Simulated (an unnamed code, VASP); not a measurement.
## Ba32F65 (H centre (neutral interstitial F) in BaF2): VASP beside the unnamed code

Wanted: the spread between two codes on one cell, functional and k mesh. The structure shown is the end of the unnamed-code relaxation below.

Method: plane waves, with VASP 6.6.1 beside it; single point at PBEsol, in the unnamed code.

## 1. Starting point

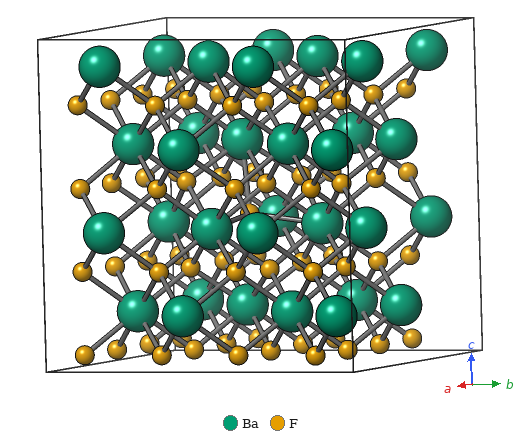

The starting structure, seen slightly off an axis (barium teal, fluorine orange).

The cell holds 97 atoms: 32 Ba and 65 F. Its edges and angles: a = 12.276 Å, b = 12.276 Å, c = 12.276 Å, α = 90.0°, β = 90.0°, γ = 90.0°. It derives from BaF2 (BaF2 (Fm-3m)). Nearest the centre at fractional (0.338, 0.338, 0.338): F40 at 0.79 Å, F97 at 1.28 Å, Ba8 at 2.54 Å, Ba18 at 2.54 Å, Ba11 at 2.54 Å, F35 at 2.81 Å, F34 at 2.81 Å, F36 at 2.81 Å.

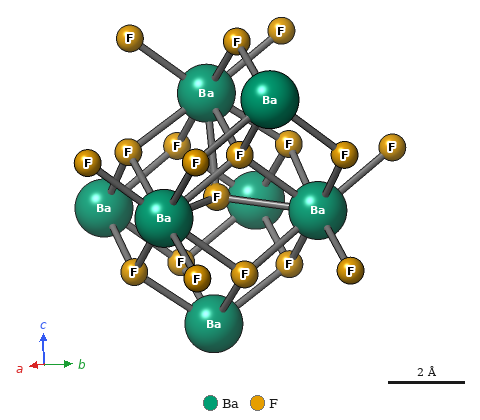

The atoms within 5 Å of the centre.

## 2. The unnamed code: relaxation, PBEsol

The unnamed code runs on its default PAW (the set named soft_2) files.

This run makes the geometry at which the two programs are then compared.

input.yaml reads:

```yaml
relax:
  f_tol: 0.02
  max_steps: 80
  escape_saddle: false
crystal:
  lattice:
    - [12.27562132, 0.0, 0.0]
    - [0.0, 12.27562132, 0.0]
    - [0.0, 0.0, 12.27562132]
  atoms:
    - { symbol: Ba, position: [0.0, 0.0, 0.0] }
    - { symbol: Ba, position: [0.0, 0.25, 0.25] }
    - { symbol: Ba, position: [0.25, 0.0, 0.25] }
    - { symbol: Ba, position: [0.25, 0.25, 0.0] }
[... 3 atom lines left out ...]
    - { symbol: F, position: [0.375, 0.375, 0.125] }
[... 2 atom lines left out ...]
    - { symbol: F, position: [0.375, 0.125, 0.125] }
[... 1 atom line left out ...]
    - { symbol: Ba, position: [0.0, 0.0, 0.5] }
[... 1 atom line left out ...]
    - { symbol: Ba, position: [0.25, 0.0, 0.75] }
    - { symbol: Ba, position: [0.25, 0.25, 0.5] }
[... 1 atom line left out ...]
    - { symbol: F, position: [0.125, 0.375, 0.875] }
[... 2 atom lines left out ...]
    - { symbol: F, position: [0.125, 0.125, 0.875] }
    - { symbol: F, position: [0.125, 0.375, 0.625] }
[... 1 atom line left out ...]
    - { symbol: F, position: [0.375, 0.375, 0.875] }
    - { symbol: Ba, position: [0.0, 0.5, 0.0] }
    - { symbol: Ba, position: [0.0, 0.75, 0.25] }
    - { symbol: Ba, position: [0.25, 0.5, 0.25] }
[... 1 atom line left out ...]
    - { symbol: F, position: [0.125, 0.625, 0.125] }
[... 3 atom lines left out ...]
    - { symbol: F, position: [0.125, 0.625, 0.375] }
    - { symbol: F, position: [0.125, 0.875, 0.125] }
    - { symbol: F, position: [0.375, 0.625, 0.125] }
    - { symbol: F, position: [0.375, 0.875, 0.375] }
    - { symbol: Ba, position: [0.0, 0.5, 0.5] }
    - { symbol: Ba, position: [0.0, 0.75, 0.75] }
    - { symbol: Ba, position: [0.25, 0.5, 0.75] }
    - { symbol: Ba, position: [0.25, 0.75, 0.5] }
    - { symbol: F, position: [0.125, 0.625, 0.625] }
[... 2 atom lines left out ...]
    - { symbol: F, position: [0.375, 0.875, 0.625] }
[... 1 atom line left out ...]
    - { symbol: F, position: [0.125, 0.875, 0.625] }
    - { symbol: F, position: [0.375, 0.625, 0.625] }
    - { symbol: F, position: [0.375, 0.875, 0.875] }
    - { symbol: Ba, position: [0.5, 0.0, 0.0] }
[... 1 atom line left out ...]
    - { symbol: Ba, position: [0.75, 0.0, 0.25] }
[... 1 atom line left out ...]
    - { symbol: F, position: [0.625, 0.125, 0.125] }
[... 1 atom line left out ...]
    - { symbol: F, position: [0.875, 0.125, 0.375] }
[... 1 atom line left out ...]
    - { symbol: F, position: [0.625, 0.125, 0.375] }
[... 5 atom lines left out ...]
    - { symbol: Ba, position: [0.75, 0.0, 0.75] }
[... 1 atom line left out ...]
    - { symbol: F, position: [0.625, 0.125, 0.625] }
    - { symbol: F, position: [0.625, 0.375, 0.875] }
[... 2 atom lines left out ...]
    - { symbol: F, position: [0.625, 0.125, 0.875] }
    - { symbol: F, position: [0.625, 0.375, 0.625] }
[... 1 atom line left out ...]
    - { symbol: F, position: [0.875, 0.375, 0.875] }
    - { symbol: Ba, position: [0.5, 0.5, 0.0] }
[... 4 atom lines left out ...]
    - { symbol: F, position: [0.625, 0.875, 0.375] }
[... 2 atom lines left out ...]
    - { symbol: F, position: [0.625, 0.625, 0.375] }
[... 3 atom lines left out ...]
    - { symbol: Ba, position: [0.5, 0.5, 0.5] }
[... 11 atom lines left out ...]
    - { symbol: F, position: [0.300504, 0.300504, 0.300504] }
basis:
  ecutwfc: 420
  xc_grid: 2
hamiltonian:
  xc: pbesol
kpoints:
  mp_grid: { grid: [1, 1, 1], shift: [0.25, 0.25, 0.25] }
magnetization:
  spin_polarized: true
  initial_magnetization: 1
  spin_locking: { lock_magnetization: hard }
scf:
  occupations: { method: fermi_dirac, width: 0.01 }
  max_iter: 120
output:
  forces: true
checkpoint:
  write: "../relax.run"
  compress: false
  write_wavefunctions: true
  write_every: 100000
```

Command:

```console
$ dft run input.yaml --threads 4 --pin off --max-ram 14131MiB --backend cpu --events-out ev --progress --plain --runs-dir out
```

Numbers of over 12 decimals in the logs are rounded to 6 here.

Output:

```text
Engine: dft, x86_64-unknown-linux-gnu
Pseudopotentials: kind: paw
Pseudopotential: Ba, paw, valence charge 10, recommended cutoff 420 eV (normal), Ba.paw
Pseudopotential: F, paw, valence charge 7, recommended cutoff 420 eV (normal), F.paw
Functional definition: PBEsol
  exchange = pbesol_x
  correlation = pbesol_c
Crystal: 97 atoms, lattice volume = 1849.824 Å³
Basis set: ecut = 420 eV, 36137 PW (Γ), exchange–correlation on 180×180×180 points (8 copies of the dense FFT grid, shifted against one another)
Bands: 485, of which v1, the nominal top of the filled ones, is band 388 counted from 1 (387 counted from 0)
Symmetry: 6 space group operations
Space group: R3m (ITA 160), of the structure as read, at distance tolerance 1.2e-4 Å
Magnetic group: BNS 160.65 (UNI 1295), of the structure as read, at distance tolerance 1.2e-4 Å
k-points: 1
Non-local potential: Ba, projectors of the file, l = 0: 3, l = 1: 2, l = 2: 2, l = 3: 2
Non-local potential: F, projectors of the file, l = 0: 2, l = 1: 2, l = 2: 1
PAW form: soft (Blöchl's): semilocal exchange-correlation on the pseudo side does not see the compensation charge
PAW frozen core: Ba, regenerated for the run's functional, and the local potential with it (the file was generated under x = pbe(κ = 0.804, μ = 0.219515), c = pbe(β = 0.066725))
PAW frozen core: F, regenerated for the run's functional, and the local potential with it (the file was generated under x = pbe(κ = 0.804, μ = 0.219515), c = pbe(β = 0.066725))
PAW one-centre angular grid: Ba, 194 points (default); XC on 64 Gauss nodes
PAW one-centre angular grid: F, 110 points (default); XC on 64 Gauss nodes
Initial density: superposition of atomic densities (chi_scale 0.1, normalization cell, long waves kept (reshape's long-wave potential 0.34 eV rms))
Starting moments: Σ|m| = 1 μB on 97 of 97 sites
Initial wavefunctions: pseudopotential atomic-orbital guess
Functional: x = pbesol(κ = 0.804, μ = 0.123457), c = pbesol(β = 0.046)
SCF iter   1: F=—  HF=-239932.191062 eV  |F-HF|=—  |Δ(HF+E_count)|=         —  Δρ=8.02e-2 (↑7.83e-2 ↓8.02e-2)  dr2=4.17e2  dr2_m=6.93e-1  M=1.000 μB ∫|m|=1.063 μB  β_m=0.30  ethr=3.10e-3  ⟨swp⟩=7.0  Hψ=4830  notcnv=0  defer=134
preconditioner: auto → Resta (q_TF=auto, 2.360 Å⁻¹)  ε∞=4.8  [insulator: Δε(μ)=0.301 eV  Ē_g=10.715 eV  σ=0.010 eV  W_gap=1.00  n_scr=436 (ndim 8)  ℏωp=20.8 eV  f_vac=0.000  D(μ)=0.00/eV (n_scr^D=0)  ε∞_Penn≈4.8]
spin=Collinear: Resta preconditioning applied to the charge; magnetization (m = ρ↑ − ρ↓) channel mixes plain (no charge-response kernel on spin).
SCF iter   2: F=—  HF=-239842.939658 eV  |F-HF|=—  |Δ(HF+E_count)|=    8.93e1  Δρ=2.21e-2 (↑2.01e-2 ↓2.21e-2)  dr2=5.54e1  dr2_m=7.28e-1  M=1.000 μB ∫|m|=1.106 μB  β_m=0.35  ethr=3.10e-3  ⟨swp⟩=4.0  Hψ=2263  notcnv=0  defer=177
SCF iter   3: F=—  HF=-239830.561946 eV  |F-HF|=—  |Δ(HF+E_count)|=    1.24e1  Δρ=1.20e-2 (↑1.11e-2 ↓1.20e-2)  dr2=1.92e1  dr2_m=2.80e-1  M=1.000 μB ∫|m|=1.096 μB  β_m=0.68  ethr=3.10e-3  ⟨swp⟩=3.0  Hψ=1524  notcnv=0  defer=186
SCF iter   4: F=—  HF=-239824.940504 eV  |F-HF|=—  |Δ(HF+E_count)|=    5.62e0  Δρ=1.47e-2 (↑5.55e-3 ↓1.47e-2)  dr2=5.46e0  dr2_m=5.03e-1  M=1.000 μB ∫|m|=1.103 μB  β_m=0.57  ethr=2.47e-3  ⟨swp⟩=4.5  Hψ=1918  notcnv=0  defer=186
SCF iter   5: F=—  HF=-239824.225875 eV  |F-HF|=—  |Δ(HF+E_count)|=   7.15e-1  Δρ=2.83e-3 (↑2.61e-3 ↓2.83e-3)  dr2=6.09e-1  dr2_m=3.03e-3  M=1.000 μB ∫|m|=1.101 μB  β_m=0.70  ethr=7.04e-4  ⟨swp⟩=2.5  Hψ=1869  notcnv=0  defer=186
SCF iter   6: F=—  HF=-239824.492080 eV  |F-HF|=—  |Δ(HF+E_count)|=   2.66e-1  Δρ=1.38e-3 (↑1.26e-3 ↓1.38e-3)  dr2=1.25e-1  dr2_m=5.01e-4  M=1.000 μB ∫|m|=1.104 μB  β_m=0.73  ethr=7.86e-5  ⟨swp⟩=4.5  Hψ=1883  notcnv=0  defer=186
SCF iter   7: F=—  HF=-239824.600581 eV  |F-HF|=—  |Δ(HF+E_count)|=   1.09e-1  Δρ=9.37e-4 (↑7.25e-4 ↓9.37e-4)  dr2=3.84e-2  dr2_m=6.42e-4  M=1.000 μB ∫|m|=1.104 μB  β_m=0.68  ethr=1.61e-5  ⟨swp⟩=5.5  Hψ=1559  notcnv=0  defer=186
SCF iter   8: F=—  HF=-239824.635833 eV  |F-HF|=—  |Δ(HF+E_count)|=   3.53e-2  Δρ=2.74e-4 (↑1.84e-4 ↓2.74e-4)  dr2=3.43e-3  dr2_m=1.41e-4  M=1.000 μB ∫|m|=1.104 μB  β_m=0.84  ethr=4.96e-6  ⟨swp⟩=4.0  Hψ=1851  notcnv=0  defer=186
SCF iter   9: F=—  HF=-239824.652349 eV  |F-HF|=—  |Δ(HF+E_count)|=   1.65e-2  Δρ=2.47e-4 (↑1.52e-4 ↓2.47e-4)  dr2=1.86e-3  dr2_m=8.04e-5  M=1.000 μB ∫|m|=1.104 μB  β_m=0.67  ethr=4.43e-7  ⟨swp⟩=4.0  Hψ=1968  notcnv=0  defer=186
SCF iter  10: F=—  HF=-239824.653014 eV  |F-HF|=—  |Δ(HF+E_count)|=   6.64e-4  Δρ=4.50e-5 (↑2.81e-5 ↓4.50e-5)  dr2=7.57e-5  dr2_m=3.30e-6  M=1.000 μB ∫|m|=1.104 μB  β_m=0.77  ethr=2.40e-7  ⟨swp⟩=3.0  Hψ=1572  notcnv=0  defer=186
SCF iter  11: F=—  HF=-239824.653270 eV  |F-HF|=—  |Δ(HF+E_count)|=   2.56e-4  Δρ=1.88e-5 (↑1.47e-5 ↓1.88e-5)  dr2=1.33e-5  dr2_m=5.17e-7  M=1.000 μB ∫|m|=1.104 μB  β_m=0.76  ethr=9.77e-9  ⟨swp⟩=2.0  Hψ=1568  notcnv=0  defer=186
[...]
--- Relaxed structure (7 steps of the walk, 6 accepted, 0 SCFs on fresh bases) ---
  F+E_penalty+E_count = -239825.08595206 eV   max|allowed force component| = 7.585e-3 eV/Å
  atoms:
    - { symbol: Ba, position: [0.00158327, 0.00158327, 0.00158327] }
    - { symbol: Ba, position: [0.00243985, 0.252267, 0.252267] }
    - { symbol: Ba, position: [0.252267, 0.00243985, 0.252267] }
    - { symbol: Ba, position: [0.252267, 0.252267, 0.00243985] }
    - { symbol: F, position: [0.126688, 0.126688, 0.126688] }
    - { symbol: F, position: [0.117465, 0.381471, 0.381471] }
    - { symbol: F, position: [0.381471, 0.117465, 0.381471] }
    - { symbol: F, position: [0.381471, 0.381471, 0.117465] }
    - { symbol: F, position: [0.122367, 0.122367, 0.377598] }
    - { symbol: F, position: [0.122367, 0.377598, 0.122367] }
    - { symbol: F, position: [0.377598, 0.122367, 0.122367] }
    - { symbol: F, position: [0.375048, 0.375048, 0.375048] }
    - { symbol: Ba, position: [-0.000810281, -0.000810281, 0.501263] }
    - { symbol: Ba, position: [0.000680984, 0.250421, 0.751130] }
    - { symbol: Ba, position: [0.250421, 0.000680984, 0.751130] }
    - { symbol: Ba, position: [0.246455, 0.246455, 0.499772] }
    - { symbol: F, position: [0.124143, 0.124143, 0.626217] }
    - { symbol: F, position: [0.125815, 0.375813, 0.875684] }
    - { symbol: F, position: [0.375813, 0.125815, 0.875684] }
    - { symbol: F, position: [0.374997, 0.374997, 0.619868] }
    - { symbol: F, position: [0.126467, 0.126467, 0.876681] }
    - { symbol: F, position: [0.125059, 0.374392, 0.626475] }
    - { symbol: F, position: [0.374392, 0.125059, 0.626475] }
    - { symbol: F, position: [0.375852, 0.375852, 0.872123] }
    - { symbol: Ba, position: [-0.000810281, 0.501263, -0.000810281] }
    - { symbol: Ba, position: [0.000680984, 0.751130, 0.250421] }
    - { symbol: Ba, position: [0.246455, 0.499772, 0.246455] }
    - { symbol: Ba, position: [0.250421, 0.751130, 0.000680984] }
    - { symbol: F, position: [0.124143, 0.626217, 0.124143] }
    - { symbol: F, position: [0.125815, 0.875684, 0.375813] }
    - { symbol: F, position: [0.374997, 0.619868, 0.374997] }
    - { symbol: F, position: [0.375813, 0.875684, 0.125815] }
    - { symbol: F, position: [0.125059, 0.626475, 0.374392] }
    - { symbol: F, position: [0.126467, 0.876681, 0.126467] }
    - { symbol: F, position: [0.374392, 0.626475, 0.125059] }
    - { symbol: F, position: [0.375852, 0.872123, 0.375852] }
    - { symbol: Ba, position: [-0.00158891, 0.501938, 0.501938] }
    - { symbol: Ba, position: [0.000816656, 0.751083, 0.751083] }
    - { symbol: Ba, position: [0.250119, 0.499838, 0.749655] }
    - { symbol: Ba, position: [0.250119, 0.749655, 0.499838] }
[...]
- { symbol: Ba, position: [0.501263, -0.000810281, -0.000810281] }
    - { symbol: Ba, position: [0.499772, 0.246455, 0.246455] }
    - { symbol: Ba, position: [0.751130, 0.000680984, 0.250421] }
    - { symbol: Ba, position: [0.751130, 0.250421, 0.000680984] }
[...]
- { symbol: Ba, position: [0.501938, -0.00158891, 0.501938] }
    - { symbol: Ba, position: [0.499838, 0.250119, 0.749655] }
    - { symbol: Ba, position: [0.751083, 0.000816656, 0.751083] }
    - { symbol: Ba, position: [0.749655, 0.250119, 0.499838] }
[...]
- { symbol: Ba, position: [0.501938, 0.501938, -0.00158891] }
    - { symbol: Ba, position: [0.499838, 0.749655, 0.250119] }
    - { symbol: Ba, position: [0.749655, 0.499838, 0.250119] }
    - { symbol: Ba, position: [0.751083, 0.751083, 0.000816656] }
[...]
- { symbol: Ba, position: [0.502802, 0.502802, 0.502802] }
    - { symbol: Ba, position: [0.500081, 0.750869, 0.750869] }
    - { symbol: Ba, position: [0.750869, 0.500081, 0.750869] }
    - { symbol: Ba, position: [0.750869, 0.750869, 0.500081] }
[...]
- { symbol: F, position: [0.626061, 0.875251, 0.875251] }
    - { symbol: F, position: [0.875251, 0.626061, 0.875251] }
    - { symbol: F, position: [0.875251, 0.875251, 0.626061] }
    - { symbol: F, position: [0.627029, 0.627029, 0.873737] }
    - { symbol: F, position: [0.627029, 0.873737, 0.627029] }
    - { symbol: F, position: [0.873737, 0.627029, 0.627029] }
    - { symbol: F, position: [0.876329, 0.876329, 0.876329] }
    - { symbol: F, position: [0.277729, 0.277729, 0.277729] }
```

The job ended after 8.3 min (4 threads of AMD EPYC 9R14 (Zen 4), shared host; peak memory 8.7 GiB).

Reading the cycles: dr2 is the Hartree energy of the density residual (eV), the measure of convergence; HF is the Harris–Foulkes estimate of the energy, which meets the free energy F at convergence.

[end of part 1 of 2]

[Lines on the potential files, build, host, timing and source positions are cut from VASP's logs without a mark.]

[Logs are printed without paths, hosts, clocks, repeated set-up lines and the standing remarks that a program may print on its own settings, such as how far it seeks lower states.]

[Hosts, paths, dates, database ids (printed as entryN), source tags and the programs' standing remarks are cut or masked in the printed files.]
